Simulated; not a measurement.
**Geometry relaxation, with input and output: HCl**

The run: geometry relaxation of HCl. Method and program: RKS PBE0-D4/def2-TZVP.

Figures and captions count atoms from 1; the log counts them from 0 in places.

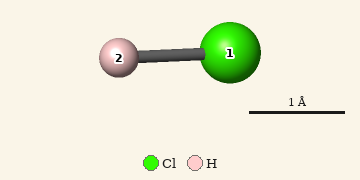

Fig. 1: The structure as given in the input (ball-and-stick view, seen at a tilt; atoms are numbered from 1 in the order of the input). Bond lengths as drawn: Cl–H 1.28 Å.

Key numbers

- outcome: converged
- total energy: −12535.3211 eV
- mean-field energy: −12535.3165 eV
- dispersion energy: −0.0046 eV
- SCF solution under orbital rotations: stable
- largest force (length of the vector) at the end: 0.001 eV/Å
- dipole moment: 1.26 D
- hardware: 4 threads of Arm Neoverse V1, 23 GiB of memory available, shared host
- wall time: 0.55 s (CPU time 1.5 s)
- peak memory: 0.47 GiB

Input
```yaml
crystal:
  periodic: [false, false, false]
  atoms:
    - {symbol: Cl, position_ang: [0.128599, 0.298094, -2.722245]}
    - {symbol: H, position_ang: [1.023846, -0.028612, -1.861552]}
basis:
  gaussian: {orbitals: def2-TZVP}
hamiltonian: {xc: pbe0, dispersion: d4}
relax: {f_tol: 0.005, max_steps: 200}
```

Command:
```bash
dft run in.yaml --threads 4 --pin off --events-out ev --progress --plain --max-ram 9574MiB
```

The program's output
```
Functional definition: PBE0
  name "PBE0"
  cite "Adamo & Barone, J. Chem. Phys. 110, 6158 (1999) doi:10.1063/1.478522"
  cite "Perdew, Burke & Ernzerhof, Phys. Rev. Lett. 77, 3865 (1996) doi:10.1103/PhysRevLett.77.3865"
  parent pbe
  parameter a = 0.25
  parameter kappa = 0.804
  parameter beta = 0.06672455060314922
  exchange = (1 - a)*pbe_x(kappa = kappa, mu = beta*pi^2/3) + a*exact_x
  correlation = pbe_c(beta = beta)
312 factors; their error is unknown
mean field evaluation 1: about -12535.0593 eV, gradient 9.4e0 eV
mean field evaluation 2: about -12535.1402 eV, gradient 8.7e0 eV
mean field evaluation 4: about -12535.2774 eV, gradient 2.2e-1 eV
mean field evaluation 8: about -12535.3160 eV, gradient 5.7e-4 eV
mean field -12535.31601011 eV, -460.6643666292 hartree, gradient 4.2e-5 eV, S^2 0.000000; 0 other end points of the search recorded, 0 dependent functions left out
the calculation of the forces begins
reference -12535.31602548 eV, -460.6643671941 hartree; 9, 9 occupied and 34, 34 virtual orbitals, 312 factors
relax step   1: F+E_penalty+E_count = -12535.32059218 eV  Δ(F+E_penalty+E_count) = +0.000e0 eV  max|allowed force component| = 1.171e-1 eV/Å  Δτ_max = 0.0000 Å  (21 SCF iters, accepted)
these checks for a lower state are left out or cut short: starts, cluster_reference, orbital_swaps, neighbouring_geometries, increment
312 factors; their error is unknown
mean field evaluation 16: about -12535.3164 eV, gradient 9.6e-6 eV
mean field -12535.31638370 eV, -460.6643803582 hartree, gradient 9.9e-6 eV, S^2 0.000000; 0 other end points of the search recorded, 0 dependent functions left out
the calculation of the forces begins
reference -12535.31639905 eV, -460.6643809225 hartree; 9, 9 occupied and 34, 34 virtual orbitals, 312 factors
relax step   2: F+E_penalty+E_count = -12535.32096329 eV  Δ(F+E_penalty+E_count) = -3.711e-4 eV  max|allowed force component| = 4.775e-2 eV/Å  Δτ_max = 0.0016 Å  (25 SCF iters, accepted)
these checks for a lower state are left out or cut short: starts, cluster_reference, orbital_swaps, neighbouring_geometries, increment
312 factors; their error is unknown
mean field -12535.31645842 eV, -460.6643831041 hartree, gradient 6.6e-6 eV, S^2 0.000000; 0 other end points of the search recorded, 0 dependent functions left out
the calculation of the forces begins
reference -12535.31647376 eV, -460.6643836680 hartree; 9, 9 occupied and 34, 34 virtual orbitals, 312 factors
relax step   3: F+E_penalty+E_count = -12535.32103631 eV  Δ(F+E_penalty+E_count) = -7.302e-5 eV  max|allowed force component| = 4.134e-4 eV/Å  Δτ_max = 0.0011 Å  (19 SCF iters, accepted)
312 factors; their error is unknown
mean field evaluation 32: about -12535.2776 eV, gradient 6.1e-1 eV
```

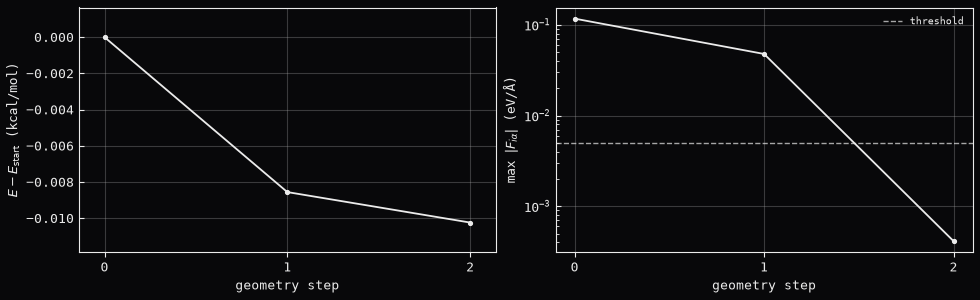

Fig. 2: Progress of the relaxation, step by step (the first geometry is step 0 here and step 1 in the log). The atoms keep their places after the best rigid fit (all moves are under 0.005 Å). Among the contacts that change: Cl1–H2 1.284 → 1.279 Å. Over 2 geometry steps the energy falls by 0.01 kcal/mol. The largest force component goes from 0.12 to 0.00041 eV/Å. (Atoms are counted from 1 in the order of the input.)

```
mean field -12535.31645842 eV, -460.6643831041 hartree, gradient 6.7e-6 eV, S^2 0.000000; 1 other end points of the search recorded, 0 dependent functions left out
the calculation of the forces begins
reference -12535.31647376 eV, -460.6643836680 hartree; 9, 9 occupied and 34, 34 virtual orbitals, 312 factors
Total energy: -12535.32105165 eV, -460.6645519025 hartree
Atom 0 at     0.130440     0.297422    -2.720475 Å, force    -0.000413     0.000151    -0.000397 eV/Å
Atom 1 at     1.022005    -0.027940    -1.863322 Å, force     0.000413    -0.000151     0.000397 eV/Å
Dipole moment:     0.183082    -0.066813     0.176015 e Å
```

Trajectory as extended XYZ (Å, eV, eV/Å), 3 frames, from step=1 to step=3
```
2
Properties=species:S:1:pos:R:3:forces:R:3 step=1 energy=-12535.32059
Cl    0.1286    0.2981   -2.7222    0.1171  -0.0427   0.1126
H     1.0238   -0.0286   -1.8616   -0.1171   0.0427  -0.1126
2
Properties=species:S:1:pos:R:3:forces:R:3 step=2 energy=-12535.32096
Cl    0.1297    0.2977   -2.7212    0.0478  -0.0174   0.0459
H     1.0228   -0.0282   -1.8626   -0.0478   0.0174  -0.0459
2
Properties=species:S:1:pos:R:3:forces:R:3 step=3 energy=-12535.32104
Cl    0.1304    0.2974   -2.7205   -0.0004   0.0002  -0.0004
H     1.0220   -0.0279   -1.8633    0.0004  -0.0002   0.0004
```

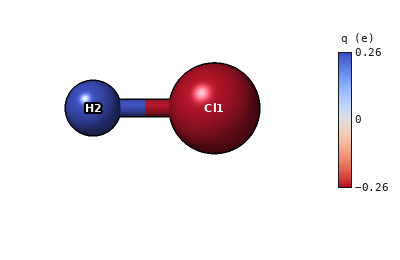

Fig. 3: Mulliken charges, as the colour of each atom (ball-and-stick view, seen on its broad side; atoms are numbered from 1 in the order of the input; Mulliken charges depend strongly on the basis). By element: Cl −0.25 and H +0.25 e.
